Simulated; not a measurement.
# Tuning the hybrid under G0W0: WSe2 (P6_3/mmc), part 2 of 2

Aim: G0W0 for WSe2 (P6_3/mmc) as the exact-exchange fraction of the start is raised.

G0W0 on a series of starts, plane waves, PAW. Known limits of the many-body steps: not at the basis limit; no spin-orbit coupling; coarse k mesh.

So far. Step 5 (Start PBE with 60 % exact exchange): Against the run with 6×6×2 mesh, 507 empty bands, screening to 150 eV, PAW set soft_1 files on PBE with 20 % exact exchange, the gap moves by +0.45 eV, while the start moved by +1.93 eV.

The database entry behind the starting cell differs from later determinations by our own check (a about 0.2 % long), so it need not match the best structure at ambient conditions.

In doubt: masses and optical values from hybrid runs of this build are listed as unsure, which bears on the screening that GW takes from such a start.

### 6. Start PBE with 75 % exact exchange

This step: G0W0 on PBE (exact-exchange fraction 0.75), plane waves, PAW; PAW set soft_1.

input.yaml reads:

```yaml
crystal:
  lattice:
    - [3.29, 0.0, 0.0]
    - [-1.645, 2.8492235785, 0.0]
    - [0.0, 0.0, 12.97]
  atoms:
    - { symbol: W, position: [0.3333333333, 0.6666666667, 0.25] }
    - { symbol: W, position: [0.6666666667, 0.3333333333, 0.75] }
    - { symbol: Se, position: [0.3333333333, 0.6666666667, 0.621] }
    - { symbol: Se, position: [0.6666666667, 0.3333333333, 0.121] }
    - { symbol: Se, position: [0.3333333333, 0.6666666667, 0.879] }
    - { symbol: Se, position: [0.6666666667, 0.3333333333, 0.379] }
kpoints:
  mp_grid: { grid: [6, 6, 2] }
hamiltonian:
  xc: { exchange: pbe, correlation: pbe, exx: { coeff: 0.75 } }
  pseudopotentials: { kind: paw, paw: { folder: soft_1 } }
scf:
  occupations: { method: fixed }
gw:
  n_empty_bands: 507
  ecut_chi: 150.0
  qp_bands: [v2, c2]
  qp_kpoints: band_edges
  screening: { model: contour_deformation }
```

Started as:

```sh
$ dft run input.yaml --threads 3 --pin off --max-ram 92160MiB --backend cuda --events-out ev --progress --plain --runs-dir out --devices 1 --max-vram 13GiB
```

Numbers of over 12 decimals in the logs are rounded to 6 here.

The program printed:

```text
GPUs: using 1 of 1 available (devices: 1).
[...]
GPU FFT provider: cuFFT
GPU libraries: cuBLAS 13.8.2, cuFFT 12.4.0, cuSOLVER 12.3.4
Crystal: 6 atoms, lattice volume = 121.580 Å³
Basis set: ecut = 420 eV, 2419 PW (Γ)
Bands: 56, of which v1, the nominal top of the filled ones, is band 46 counted from 1 (45 counted from 0)
Symmetry: 24 space group operations
[...]
k-points: 14 of 72
[...]
1    47     17.3295   -13.2556    -3.7338   -15.5911  0.8444    15.9408    15.9313  root
     1    48     17.3295   -13.2556    -3.7338   -15.5911  0.8444    15.9408    15.9313  root
[...]
13    45     10.2486   -17.9159     0.1695   -18.9281  0.8467    11.4264    11.4304  root
    13    46     10.2486   -17.9159     0.1695   -18.9281  0.8467    11.4264    11.4304  root
    13    47     15.2855   -15.0532    -3.4420   -17.3989  0.8402    14.1941    14.1893  root
    13    48     15.2855   -15.0532    -3.4420   -17.3989  0.8402    14.1941    14.1893  root
[key lines of the parts left out:]
Free energy (F): -42660.646949 eV
Fermi energy:    10.530428 eV
```

Wall time 96 s (1 × NVIDIA H100 80GB HBM3 (shared by 6 runs) with 3 threads of AMD EPYC 7R13 (Zen 3), shared host); peak memory 2.4 GiB; 1.9 min of CPU time.

Numbers from this step:

* bands summed: 553
* RPA ε∞ on this mesh (eigenvalues): 3.866, 6.510, 6.510
* plane waves in the screening matrix: 523
* G0W0 gap on the mesh: 2.132 eV
* k of the valence top: 0, 0, 0
* k of the conduction bottom: 0.1667, 0.1667, 0
* starting gap on the mesh: 4.562 eV
* least direct G0W0 gap on the computed points: 2.605 eV

Against the run with 6×6×2 mesh, 507 empty bands, screening to 150 eV, PAW set soft_1 files on PBE with 60 % exact exchange, the gap moves by +0.16 eV, while the start moved by +0.77 eV.

### 7. Start PBE with 90 % exact exchange

This step: G0W0 on PBE (exact-exchange fraction 0.9), plane waves, PAW; PAW set soft_1.

input.yaml: that of step 6 with these lines changed.

```diff
@@ -15,3 +15,3 @@
 hamiltonian:
-  xc: { exchange: pbe, correlation: pbe, exx: { coeff: 0.75 } }
+  xc: { exchange: pbe, correlation: pbe, exx: { coeff: 0.9 } }
   pseudopotentials: { kind: paw, paw: { folder: soft_1 } }
```

The program printed:

```text
GPUs: using 1 of 1 available (devices: 1).
[...]
GPU FFT provider: cuFFT
GPU libraries: cuBLAS 13.8.2, cuFFT 12.4.0, cuSOLVER 12.3.4
Crystal: 6 atoms, lattice volume = 121.580 Å³
Basis set: ecut = 420 eV, 2419 PW (Γ)
Bands: 56, of which v1, the nominal top of the filled ones, is band 46 counted from 1 (45 counted from 0)
Symmetry: 24 space group operations
[...]
k-points: 14 of 72
[...]
1    47     17.7853   -13.1476    -3.6527   -15.0422  0.8550    16.0401    16.0272  root
     1    48     17.7853   -13.1476    -3.6527   -15.0422  0.8550    16.0401    16.0272  root
[...]
13    45      9.8634   -17.8075     0.1391   -19.1602  0.8581    11.3498    11.3552  root
    13    46      9.8634   -17.8075     0.1391   -19.1602  0.8581    11.3498    11.3552  root
    13    47     15.5597   -14.9747    -3.3473   -16.9658  0.8515    14.2099    14.2036  root
    13    48     15.5597   -14.9747    -3.3473   -16.9658  0.8515    14.2099    14.2036  root
[key lines of the parts left out:]
Free energy (F): -42662.941473 eV
Fermi energy:    10.080524 eV
```

The job ended after 97 s (1 × NVIDIA H100 80GB HBM3 (shared by 6 runs) with 3 threads; peak memory 2.4 GiB).

This step gave:

```
bands summed                                 : 553
RPA ε∞ on this mesh (eigenvalues)            : 3.606, 5.877, 5.877
plane waves in the screening matrix          : 523
G0W0 gap on the mesh                         : 2.286 eV
k of the valence top                         : 0, 0, 0
k of the conduction bottom                   : 0.1667, 0.1667, 0
starting gap on the mesh                     : 5.355 eV
least direct G0W0 gap on the computed points : 2.696 eV
```

Against the run with 6×6×2 mesh, 507 empty bands, screening to 150 eV, PAW set soft_1 files on PBE with 75 % exact exchange, the gap moves by +0.15 eV, while the start moved by +0.79 eV.

### 8. Start Hartree-Fock

This step: G0W0 on Hartree-Fock, plane waves, PAW; PAW set soft_1.

input.yaml: that of step 7 with these lines changed.

```diff
@@ -15,3 +15,3 @@
 hamiltonian:
-  xc: { exchange: pbe, correlation: pbe, exx: { coeff: 0.9 } }
+  xc: hf
   pseudopotentials: { kind: paw, paw: { folder: soft_1 } }
```

The program printed:

```text
GPUs: using 1 of 1 available (devices: 1).
[...]
GPU FFT provider: cuFFT
GPU libraries: cuBLAS 13.8.2, cuFFT 12.4.0, cuSOLVER 12.3.4
Crystal: 6 atoms, lattice volume = 121.580 Å³
Basis set: ecut = 420 eV, 2419 PW (Γ)
Bands: 56, of which v1, the nominal top of the filled ones, is band 46 counted from 1 (45 counted from 0)
Symmetry: 24 space group operations
[...]
k-points: 14 of 72
[...]
1    47     19.6131   -13.1981    -3.3887   -13.2233  0.8603    16.2897    16.2495  root
     1    48     19.6131   -13.1981    -3.3887   -13.2233  0.8603    16.2897    16.2495  root
[...]
13    45     11.1009   -17.8515     0.3452   -17.7882  0.8645    11.3827    11.3829  root
    13    46     11.1009   -17.8515     0.3452   -17.7882  0.8645    11.3827    11.3829  root
    13    47     17.2412   -15.0435    -3.0415   -15.1077  0.8580    14.2886    14.2639  root
    13    48     17.2412   -15.0435    -3.0415   -15.1077  0.8580    14.2886    14.2639  root
[key lines of the parts left out:]
Free energy (F): -42235.637161 eV
Fermi energy:    11.280904 eV
```

Run time: 96 s. Hardware: 1 × NVIDIA H100 80GB HBM3 (shared by 6 runs) with 3 threads; peak memory 2.4 GiB; 2 min of CPU time.

This step gave:

| Item | Value |
| --- | --- |
| bands summed | 553 |
| RPA ε∞ on this mesh (eigenvalues) | 3.412, 5.462, 5.462 |
| plane waves in the screening matrix | 523 |
| G0W0 gap on the mesh | 2.387 eV |
| k of the valence top | 0, 0, 0 |
| k of the conduction bottom | 0.1667, 0.1667, 0 |
| starting gap on the mesh | 5.959 eV |
| least direct G0W0 gap on the computed points | 2.734 eV |

Against the run with 6×6×2 mesh, 507 empty bands, screening to 150 eV, PAW set soft_1 files on PBE with 90 % exact exchange, the gap moves by +0.10 eV, while the start moved by +0.60 eV.

### 9. The series

All with 6×6×2 mesh, 507 empty bands, screening to 150 eV, PAW set soft_1 files. The hybrids mix exact exchange into PBE; the row at zero is PBE, and that at one is Hartree-Fock, without correlation. Times are wall times on 1 × NVIDIA H100 80GB HBM3 (shared by 6 runs) with 3 threads of AMD EPYC 7R13 (Zen 3), shared host, good to a factor of about two.

| exact-exchange fraction | starting gap (eV) | G0W0 gap (eV) | shift (eV) | mean RPA ε∞ | time |
| --- | --- | --- | --- | --- | --- |
| 0 | 0.98 | 1.28 | +0.30 | 12.57 | 49 s |
| 0.1 | 1.41 | 1.40 | −0.01 | 10.66 | 83 s |
| 0.2 | 1.86 | 1.52 | −0.34 | 9.29 | 99 s |
| 0.6 | 3.79 | 1.97 | −1.82 | 6.27 | 83 s |
| 0.75 | 4.56 | 2.13 | −2.43 | 5.63 | 96 s |
| 0.9 | 5.36 | 2.29 | −3.07 | 5.12 | 97 s |
| 1 | 5.96 | 2.39 | −3.57 | 4.78 | 96 s |

How the two edges are built up, in eV (the quasiparticle level is the starting level plus Σx plus Σc less Vxc):

```
         run               edge  start      Σx     Σc     Vxc     Z     QP
         PBE        valence top  12.58  -19.39   0.37  -18.76  0.75  12.32
         PBE  conduction bottom  13.55  -13.07  -3.67  -16.79  0.76  13.60
Hartree-Fock        valence top  11.26  -19.35   0.59  -19.30  0.86  11.81
Hartree-Fock  conduction bottom  17.24  -12.21  -3.07  -12.24  0.87  14.20
```

For a hybrid start, Vxc holds its share of exact exchange. Where G0W0 reorders the edges (Hartree-Fock), the two states listed lie further apart at the start than the starting gap.

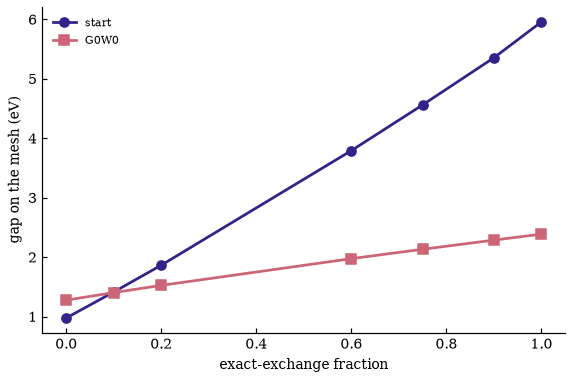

Starting and G0W0 gaps against the exact-exchange fraction.

### 10. Outcome

| Quantity | Value |
| --- | --- |
| PBE | start 0.98 eV, G0W0 1.28 eV |
| PBE with 10 % exact exchange | start 1.41 eV, G0W0 1.40 eV |
| PBE with 20 % exact exchange | start 1.86 eV, G0W0 1.52 eV |
| PBE with 60 % exact exchange | start 3.79 eV, G0W0 1.97 eV |
| PBE with 75 % exact exchange | start 4.56 eV, G0W0 2.13 eV |
| PBE with 90 % exact exchange | start 5.36 eV, G0W0 2.29 eV |
| Hartree-Fock | start 5.96 eV, G0W0 2.39 eV |
| known limits | not at the basis limit; no spin-orbit coupling; coarse k mesh |

From 0 to 1 the starting gap changes by +4.98 eV and the G0W0 gap by +1.11 eV, while the mean ε∞ goes from 12.57 to 4.78. The correction changes sign near 0.10, where start and G0W0 agree at about 1.40 eV; one over ε∞ there is 0.09. Bands and cutoff are finite, so the gap is not at the basis limit. The miss can reach some tenths of an eV and take either sign; the mesh is an error of its own. The 6×6×2 mesh is coarse for this cell (its supercell is 20 Å along the shortest edge). The RPA ε∞ on it, from the PBE start, is 7.12 and 15.30; such meshes misread the long-range screening, most where the gap is narrow. The program warns that the mesh is coarse for exact exchange, which bears on the hybrid start's gap. The many-body steps are scalar-relativistic: spin-orbit coupling is not in them.

[Paths, hosts, dates, memory and timing lines, banners, echoed tables and standing remarks are left out of the program output.]

[Logs are printed without paths, hosts, clocks, repeated set-up lines and the standing remarks that a program may print on its own settings, such as how far it seeks lower states.]

[Runs of the session that timed out or met a known fault of the program may be left out.]

[Cells called generated may have been cut or substituted from an entry of the Crystallography Open Database or the Materials Project.]

[Hosts, paths, dates, database ids (printed as entryN), source tags and the programs' standing remarks are cut or masked in the printed files.]
